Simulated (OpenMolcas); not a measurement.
**Run report: Mn⁴⁺, multiconfigurational calculation**

Mn⁴⁺, among 6 point charges of −2.2 e at 1.56 Å, trigonal prism (D3h), axial distortion 1.04, whose field is part of the energies. Computed at this level: state-averaged CASSCF, active space 3 electrons in the shell 3d, basis ANO-RCC-VTZP, DKH2 scalar Hamiltonian, spin-orbit coupling by RASSI with atomic mean-field integrals (OpenMolcas).

**Results in brief**

- outcome: converged
- energy of the lowest spin-free term: −1171.50891 hartree
- energy of the lowest spin-orbit level: −1171.50938 hartree
- largest spread among components of a term: 0.0 cm⁻¹
- hardware: 1 CPU thread, shared host
- wall time: 39 s

**Remarks**

Without dynamic correlation the splittings between terms come out too large, often by 20 to 50 %. Caveats: point charges lack covalency, field too small at true ligand charges.

**Input**
```
&GATEWAY
Coord
1

Mn 0.0 0.0 0.0
Basis=ANO-RCC-VTZP
Group=NoSym
NoMove
AngMom=0.0 0.0 0.0
AMFI
XField
6 Angstrom 0
1.213444 0.000000 0.980385 -2.200000
-0.606722 1.050873 0.980385 -2.200000
-0.606722 -1.050873 0.980385 -2.200000
1.213444 0.000000 -0.980385 -2.200000
-0.606722 1.050873 -0.980385 -2.200000
-0.606722 -1.050873 -0.980385 -2.200000
&SEWARD
&RASSCF
FileOrb=start.orb
Symmetry=1
Spin=4
nActEl=3 0 0
Inactive=9
Ras2=5
CIRoot=10 10 1
SDav=10
CIMx=300
Iter=120 100
PrWF=0.3
OrbListing=Nothing
MaxOrb=0
SupSym
1
15 10 11 12 13 14 27 28 29 30 31 32 33 34 35 36
>>> COPY $Project.JobIph JOB001
&RASSCF
FileOrb=start.orb
Symmetry=1
Spin=2
nActEl=3 0 0
Inactive=9
Ras2=5
CIRoot=40 40 1
SDav=40
CIMx=300
Iter=120 100
PrWF=0.3
OrbListing=Nothing
MaxOrb=0
SupSym
1
15 10 11 12 13 14 27 28 29 30 31 32 33 34 35 36
LevShft=1.5
>>> COPY $Project.JobIph JOB002
&RASSI
NrOfJobIphs=2 10 40
1 2 3 4 5 6 7 8 9 10
1 2 3 4 5 6 7 8 9 10 11 12 13 14 15 16 17 18 19 20 21 22 23 24 25 26 27
28 29 30 31 32 33 34 35 36 37 38 39 40
IphNames
JOB001
JOB002
EJob
SpinOrbit
DIPRint=1.0
SOCoupling=1000.0
Subsets=2
Property=9
'ANGMOM' 1 'ANGMOM' 2 'ANGMOM' 3 'MLTPL  1' 1 'MLTPL  1' 2 'MLTPL  1' 3
'AMFI' 1 'AMFI' 2 'AMFI' 3
SOProperty=3
'ANGMOM' 1 'ANGMOM' 2 'ANGMOM' 3
```

The file start.orb holds starting orbitals from an earlier step. A driver script formed the levels outside the program, from RASSI's spin-orbit matrix and the active-space energies, averaged over the components of each term or state.

Run as:
```bash
OMP_NUM_THREADS=1 MOLCAS_MEM=1689 MOLCAS_PROJECT=a pymolcas a.inp > a.log  # once for each step of the input, in one work folder
```

**Output (extracts)**
```
--- SEWARD ---
Basis set label: MN.ANO-RCC...6S5P3D2F1G.

      Electronic valence basis set:
      ------------------
      Associated Effective Charge  25.000000 au
      Associated Actual Charge     25.000000 au
      Nuclear Model: Point charge

      Shell  nPrim  nBasis  Cartesian Spherical Contaminant
         s      21       6        X
         p      15       5        X
         d      10       3                 X
         f       6       2                 X
         g       4       1                 X
                  Relativistic Douglas-Kroll-Hess integrals:
                    - DKH order of Hamiltonian: 2
                    - DKH order of Properties : 0
                  Atomic mean-field integrals
--- RASSCF ---
Wave function specifications:
      -----------------------------

      Number of closed shell electrons          18
      Number of electrons in active shells       3
      Max number of holes in RAS1 space          0
      Max nr of electrons in RAS3 space          0
      Number of inactive orbitals                9
      Number of active orbitals                  5
      Number of secondary orbitals              45
      Spin quantum number                      1.5
      State symmetry                             1
Orbital specifications:
      -----------------------

      Symmetry species                           1
                                                 a
      Frozen orbitals                            0
      Inactive orbitals                          9
      Active orbitals                            5
      RAS1 orbitals                              0
      RAS2 orbitals                              5
      RAS3 orbitals                              0
      Secondary orbitals                        45
      Deleted orbitals                           0
      Number of basis functions                 59
      Number of CSFs                            10
      Number of root(s) required                10
      Iter CI   SX   CI       RASSCF       Energy    max ROT     max BLB   max BLB  Level Ln srch  Step   QN
          iter iter root      energy       change     param      element    value   shift minimum  type update
 Nr of preliminary CI iterations:   1
      Total energies have been shifted. Add                -1000.00 au
        1   1   12    0  -171.06737705    0.00E+00   2.45E-01*   9  23 1 -6.19E-01*  0.00   0.00    SX    NO
        2   1   17    0  -171.42488033   -3.58E-01*  5.87E-02    8  22 1  2.28E-01*  0.00   0.00    SX    NO
        3   1   15    0  -171.44605370   -2.12E-02* -5.04E-02    9  23 1 -7.35E-02*  0.00   0.00    SX    NO
        4   1   16    0  -171.44965475   -3.60E-03*  4.18E-02    8  22 1  3.50E-02*  0.00   0.00    SX    NO
        5   1   15    0  -171.44927629    3.78E-04*  4.18E-02    9  23 1 -1.57E-02*  0.00   0.47    SX   YES
        6   1   14    0  -171.45085002   -1.57E-03*  1.99E-02   10  27 1  6.98E-03*  0.00   0.69    QN   YES
        7   1   14    0  -171.45122273   -3.73E-04* -9.80E-03    7  21 1  5.78E-03*  0.00   0.73    QN   YES
        8   1   13    0  -171.45131075   -8.80E-05*  7.11E-03   11  33 1 -1.70E-03*  0.00   0.66    QN   YES
        9   1   13    0  -171.45133823   -2.75E-05*  4.96E-03    7  21 1 -1.61E-03*  0.00   0.67    QN   YES
       10   1   13    0  -171.45134608   -7.84E-06* -5.08E-03   11  33 1  1.05E-03*  0.00   0.60    SX   YES
        ...
       27   1   13    0  -171.45134565   -8.00E-04*  3.76E-03   12  29 1  1.95E-03*  0.00   0.91    QN   YES
       28   1   10    0  -171.45135465   -9.00E-06*  4.68E-04   12  29 1  2.51E-04*  0.00   1.11    QN   YES
       29   1   10    0  -171.45135476   -1.03E-07* -2.92E-05    8  22 1  9.38E-05   0.00   0.88    QN   YES
       30   1    9    0  -171.45135476   -5.50E-09   1.41E-05    9  23 1 -2.39E-05   0.00   0.80    QN   YES
      Convergence after 30 iterations
       31   1    9    0  -171.45135476   -5.06E-10   1.41E-05   12  29 1  7.19E-07   0.00   0.80    QN   YES
      Natural orbitals and occupation numbers for root  1
      sym 1:   0.934930   0.065070   1.000000   0.065070   0.934930
      Natural orbitals and occupation numbers for root  2
      sym 1:   0.739939   0.260061   0.260061   0.739939   1.000000
      Natural orbitals and occupation numbers for root  3
      sym 1:   0.739939   0.739939   0.260061   0.260061   1.000000
::    RASSCF root number  1 Total energy:  -1171.50890522
::    RASSCF root number  2 Total energy:  -1171.48672251
::    RASSCF root number  3 Total energy:  -1171.48672250
::    RASSCF root number  4 Total energy:  -1171.48032308
::    RASSCF root number  5 Total energy:  -1171.48032308
::    RASSCF root number  6 Total energy:  -1171.45720753
::    RASSCF root number  7 Total energy:  -1171.45720752
::    RASSCF root number  8 Total energy:  -1171.39746864
::    RASSCF root number  9 Total energy:  -1171.39746862
::    RASSCF root number 10 Total energy:  -1171.36119893
--- RASSCF ---
Wave function specifications:
      -----------------------------

      Number of closed shell electrons          18
      Number of electrons in active shells       3
      Max number of holes in RAS1 space          0
      Max nr of electrons in RAS3 space          0
      Number of inactive orbitals                9
      Number of active orbitals                  5
      Number of secondary orbitals              45
      Spin quantum number                      0.5
      State symmetry                             1
Orbital specifications:
      -----------------------

      Symmetry species                           1
                                                 a
      Frozen orbitals                            0
      Inactive orbitals                          9
      Active orbitals                            5
      RAS1 orbitals                              0
      RAS2 orbitals                              5
      RAS3 orbitals                              0
      Secondary orbitals                        45
      Deleted orbitals                           0
      Number of basis functions                 59
      Number of CSFs                            40
      Number of root(s) required                40
      Iter CI   SX   CI       RASSCF       Energy    max ROT     max BLB   max BLB  Level Ln srch  Step   QN
          iter iter root      energy       change     param      element    value   shift minimum  type update
 Nr of preliminary CI iterations:   1
      Total energies have been shifted. Add                -1000.00 au
        1   1    8    0  -171.31857272    0.00E+00  -1.41E-02   12  29 1 -1.23E-02*  0.48   0.00    SX    NO
        2   1   11    0  -171.31937638   -8.04E-04*  1.49E-03    7  22 1 -1.01E-02*  0.47   0.00    SX    NO
        3   1    9    0  -171.31942307   -4.67E-05*  8.09E-04    4  21 1 -9.77E-04*  0.47   0.00    SX    NO
        4   1    8    0  -171.31942609   -3.02E-06* -7.16E-05    7  22 1 -6.80E-04*  0.47   0.00    SX    NO
        5   1    7    0  -171.31942629   -2.03E-07* -5.59E-05    4  21 1 -6.55E-05   0.47   0.99    QN   YES
        6   1    5    0  -171.31942630   -1.48E-08*  3.84E-06    8  24 1 -7.08E-06   0.47   1.08    QN   YES
        7   1    2    0  -171.31942630   -8.21E-11  -7.74E-08    7  25 1 -5.58E-07   0.47   1.01    QN   YES
      Convergence after  7 iterations
        8   1    2    0  -171.31942630   -2.50E-12  -7.74E-08    7  22 1 -1.34E-07   0.47   1.01    QN   YES
      Natural orbitals and occupation numbers for root  1
      sym 1:   0.055917   0.055917   0.944083   0.972041   0.972042
      Natural orbitals and occupation numbers for root  2
      sym 1:   0.055917   0.055917   0.944083   0.972042   0.972040
      Natural orbitals and occupation numbers for root  3
      sym 1:   0.135885   1.430616   0.135885   0.877767   0.419847
::    RASSCF root number  1 Total energy:  -1171.41140867
::    RASSCF root number  2 Total energy:  -1171.41140867
::    RASSCF root number  3 Total energy:  -1171.40083419
::    RASSCF root number  4 Total energy:  -1171.40083419
::    RASSCF root number  5 Total energy:  -1171.39626004
::    RASSCF root number  6 Total energy:  -1171.39374635
::    RASSCF root number  7 Total energy:  -1171.39374635
::    RASSCF root number  8 Total energy:  -1171.38543011
::    RASSCF root number  9 Total energy:  -1171.38543011
::    RASSCF root number 10 Total energy:  -1171.37892147
::    RASSCF root number 11 Total energy:  -1171.37280978
::    RASSCF root number 12 Total energy:  -1171.37280978
::    RASSCF root number 13 Total energy:  -1171.36391205
::    RASSCF root number 14 Total energy:  -1171.36391205
::    RASSCF root number 15 Total energy:  -1171.36027141
::    RASSCF root number 16 Total energy:  -1171.36027141
::    RASSCF root number 17 Total energy:  -1171.35369785
::    RASSCF root number 18 Total energy:  -1171.35369783
::    RASSCF root number 19 Total energy:  -1171.35193744
::    RASSCF root number 20 Total energy:  -1171.35193743
::    RASSCF root number 21 Total energy:  -1171.34751186
::    RASSCF root number 22 Total energy:  -1171.34751186
::    RASSCF root number 23 Total energy:  -1171.34054819
::    RASSCF root number 24 Total energy:  -1171.33071839
::    RASSCF root number 25 Total energy:  -1171.33071839
::    RASSCF root number 26 Total energy:  -1171.32935232
::    RASSCF root number 27 Total energy:  -1171.32834224
::    RASSCF root number 28 Total energy:  -1171.32834223
::    RASSCF root number 29 Total energy:  -1171.27523957
::    RASSCF root number 30 Total energy:  -1171.27523957
--- RASSI ---
SPIN-FREE ENERGIES:
  (Shifted by EMIN (a.u.) =      -1171.5089052170)

 SF State       Relative EMIN(au)   Rel lowest level(eV)    D:o, cm**(-1)      L_eff

     1             0.0000000000        0.0000000000              0.0000         2.9
     2             0.0221827100        0.6036222885           4868.5421         3.0
     3             0.0221827211        0.6036225928           4868.5445         3.0
     4             0.0285821341        0.7777594902           6273.0533         3.0
     5             0.0285821341        0.7777594902           6273.0533         3.0
     6             0.0516976870        1.4067657291          11346.3308         3.0
     7             0.0516976973        1.4067660092          11346.3331         3.0
    11             0.0974965438        2.6530161113          21398.0180         4.4
    12             0.0974965438        2.6530161113          21398.0180         4.4
    13             0.1080710232        2.9407623539          23718.8480         3.8
    14             0.1080710276        2.9407624741          23718.8489         3.8
     8             0.1114365809        3.0323438449          24457.5025         1.0
     9             0.1114365972        3.0323442878          24457.5061         1.0
    15             0.1126451731        3.0652313151          24722.7579         3.5
    16             0.1151588655        3.1336323689          25274.4496         4.0
    17             0.1151588655        3.1336323689          25274.4496         4.0
    18             0.1234751063        3.3599288104          27099.6534         4.0
    19             0.1234751116        3.3599289544          27099.6546         4.0
    20             0.1299837452        3.5370378964          28528.1346         2.4
    21             0.1360954359        3.7033454728          29869.4956         5.0
    22             0.1360954359        3.7033454728          29869.4956         5.0
    23             0.1449931630        3.9454649605          31822.3210         1.6
    24             0.1449931696        3.9454651422          31822.3225         1.6
    10             0.1477062837        4.0192927355          32417.7822         1.1
    25             0.1486338085        4.0445319710          32621.3503         5.0
    26             0.1486338085        4.0445319710          32621.3503         5.0
    27             0.1552073711        4.2234077231          34064.0806         3.9
    28             0.1552073886        4.2234081996          34064.0844         3.9
    29             0.1569677797        4.2713108815          34450.4456         4.7
    30             0.1569677839        4.2713109972          34450.4465         4.7
    31             0.1613933610        4.3917370837          35421.7484         4.7
    32             0.1613933610        4.3917370837          35421.7484         4.7
    33             0.1683570290        4.5812281420          36950.0969         2.8
    34             0.1781868275        4.8487105883          39107.4883         2.6
    35             0.1781868275        4.8487105883          39107.4883         2.6
    36             0.1795528955        4.8858831903          39407.3055         4.4
    37             0.1805629779        4.9133689327          39628.9930         3.3
    38             0.1805629870        4.9133691798          39628.9950         3.3
    39             0.2336656507        6.3583662737          51283.6826         3.0
    40             0.2336656507        6.3583662737          51283.6826         3.0
Eigenvalues of complex Hamiltonian:
   -----------------------------------
  (Shifted by EMIN (a.u.) =      -1171.5089052170)

 SO State       Relative EMIN(au)   Rel lowest level(eV)    D:o, cm**(-1)     J-value

     1            -0.0004759843        0.0000000000              0.0000         3.1
     2            -0.0004759843        0.0000000000              0.0000         3.1
     3            -0.0002005742        0.0074942900             60.4455         3.0
     4            -0.0002005742        0.0074942900             60.4455         3.0
     5             0.0213074824        0.5927583260           4780.9183         3.1
     6             0.0213074824        0.5927583260           4780.9183         3.1
     7             0.0219349307        0.6098320632           4918.6273         3.5
     8             0.0219349307        0.6098320632           4918.6273         3.5
     9             0.0224171007        0.6229525778           5024.4514         3.3
    10             0.0224171007        0.6229525778           5024.4514         3.3
    11             0.0229544696        0.6375751323           5142.3902         3.0
    12             0.0229544696        0.6375751323           5142.3902         3.0
    13             0.0255397980        0.7079255011           5709.8042         1.6
    14             0.0255397980        0.7079255011           5709.8042         1.6
    15             0.0274754754        0.7605979660           6134.6363         2.0
    16             0.0274754754        0.7605979660           6134.6363         2.0
    17             0.0294105065        0.8132528458           6559.3266         2.0
    18             0.0294105065        0.8132528458           6559.3266         2.0
    19             0.0313481249        0.8659781266           6984.5846         1.7
    20             0.0313481249        0.8659781266           6984.5846         1.7
    21             0.0498372801        1.3690936713          11042.4852         2.7
    22             0.0498372801        1.3690936713          11042.4852         2.7
    23             0.0512073904        1.4063762707          11343.1896         3.1
    24             0.0512073904        1.4063762707          11343.1896         3.1
    25             0.0524415782        1.4399602314          11614.0625         3.1
    26             0.0524415782        1.4399602314          11614.0625         3.1
    27             0.0535510326        1.4701500236          11857.5596         2.7
    28             0.0535510326        1.4701500236          11857.5596         2.7
    29             0.0971204188        2.6557334225          21419.9346         2.3
    30             0.0971204188        2.6557334225          21419.9346         2.3
    31             0.0974916573        2.6658353368          21501.4120         2.4
    32             0.0974916573        2.6658353368          21501.4120         2.4
    33             0.1068897028        2.9215691818          23564.0446         3.4
    34             0.1068897028        2.9215691818          23564.0446         3.4
    35             0.1086653397        2.9698867230          23953.7519         3.2
    36             0.1086653397        2.9698867230          23953.7519         3.2
    37             0.1099211445        3.0040589128          24229.3692         1.4
    38             0.1099211445        3.0040589128          24229.3692         1.4
    39             0.1108056263        3.0281268878          24423.4905         1.7
    40             0.1108056263        3.0281268878          24423.4905         1.7
    41             0.1115690903        3.0489018010          24591.0514         1.7
Weights of the five most important spin-orbit-free states for each spin-orbit state.

 SO State  Total energy (au)           Spin-free states, spin, and weights
 -------------------------------------------------------------------------------------------------------
    1        -0.000476       1 1.5  0.9819    2 1.5  0.0087    3 1.5  0.0087   15 0.5  0.0006   33 0.5  0.0001
    2        -0.000476       1 1.5  0.9819    2 1.5  0.0087    3 1.5  0.0087   15 0.5  0.0006   33 0.5  0.0001
    3        -0.000201       1 1.5  0.9927    2 1.5  0.0035    3 1.5  0.0035   18 0.5  0.0001   19 0.5  0.0001
    4        -0.000201       1 1.5  0.9927    2 1.5  0.0035    3 1.5  0.0035   18 0.5  0.0001   19 0.5  0.0001
    5         0.021307       2 1.5  0.4981    3 1.5  0.4981    1 1.5  0.0032   33 0.5  0.0002    6 1.5  0.0002
    6         0.021307       2 1.5  0.4981    3 1.5  0.4981    1 1.5  0.0032   33 0.5  0.0002    6 1.5  0.0002
    7         0.021935       2 1.5  0.4907    3 1.5  0.4907    1 1.5  0.0141    6 1.5  0.0019    7 1.5  0.0019
    8         0.021935       2 1.5  0.4907    3 1.5  0.4907    1 1.5  0.0141    6 1.5  0.0019    7 1.5  0.0019
    9         0.022417       3 1.5  0.4927    2 1.5  0.4927    1 1.5  0.0070    6 1.5  0.0026    7 1.5  0.0026
   10         0.022417       3 1.5  0.4927    2 1.5  0.4927    1 1.5  0.0070    6 1.5  0.0026    7 1.5  0.0026
   11         0.022954       3 1.5  0.4975    2 1.5  0.4975    6 1.5  0.0018    7 1.5  0.0018   13 0.5  0.0004
   12         0.022954       3 1.5  0.4975    2 1.5  0.4975    6 1.5  0.0018    7 1.5  0.0018   13 0.5  0.0004
```

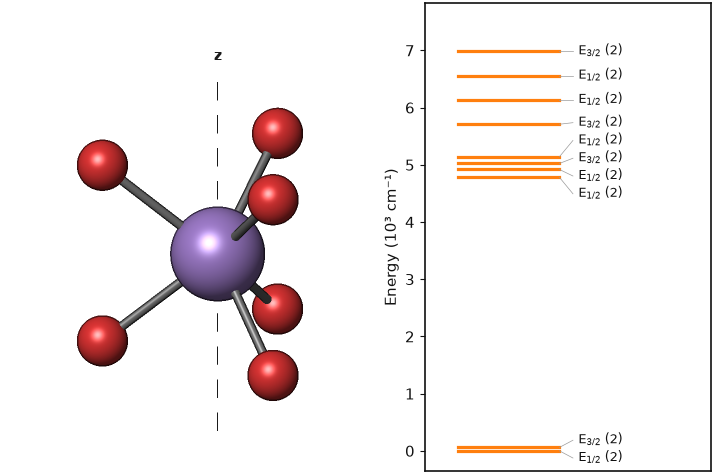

Fig. 1: Mn⁴⁺ (3d³) among 6 point charges of −2.2 e at 1.56 Å, arranged as: trigonal prism (D3h), axial distortion 1.04, with its levels. Labels give the representation in O, Td, D4 or D3 as the site allows (double group for half-integer spin) where it could be assigned and, in brackets, the degeneracy; spin-free states, where drawn, share the zero of the spin-orbit levels. The ground level is E₁/₂, a Kramers doublet, 100 % from states of spin multiplicity 4. Its principal g values are 2.00, 3.33 and 3.33. The next level lies at 60 cm⁻¹ (E₃/₂).
